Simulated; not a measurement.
# Se on the O site in SrO: how the atoms around it move

Se on the O site in SrO, a crystal with space group Fm3̄m: neutral, in a supercell of 54 atoms. The atoms were relaxed with r²SCAN.

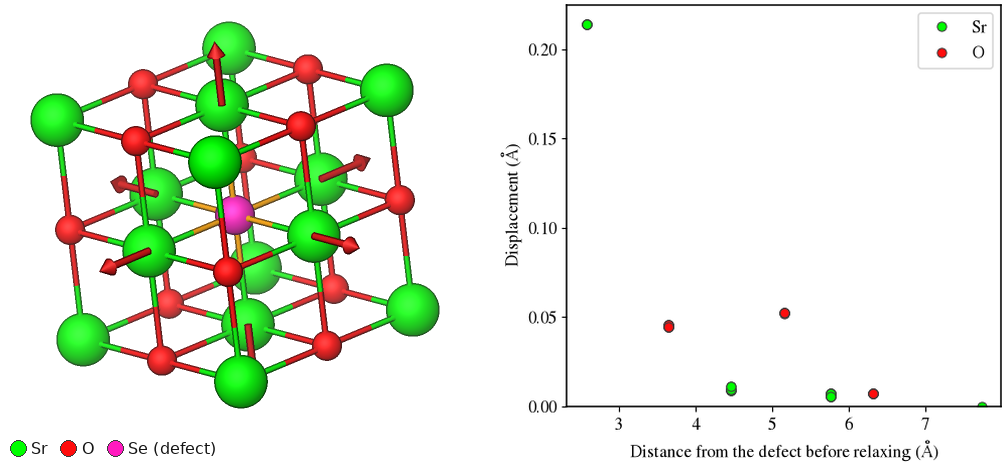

Left: the surroundings of the defect before relaxing, with arrows 7 times as long as the displacements. Right: how far each other atom moves.

The nearest neighbours of the Se atom are six Sr. Their distance from it grows from 2.58 to 2.79 Å on average. The largest displacement of another atom is 0.21 Å; beyond 5.5 Å, half the shortest distance between a defect and its periodic image, no atom moves by more than 0.01 Å.

Measured cost: 96 s on 4 threads of Arm Neoverse V2, shared host (relaxation of atoms, r2SCAN, Sr27SeO26, 54 atoms, k-mesh 1×1×1, cutoff 500 eV).
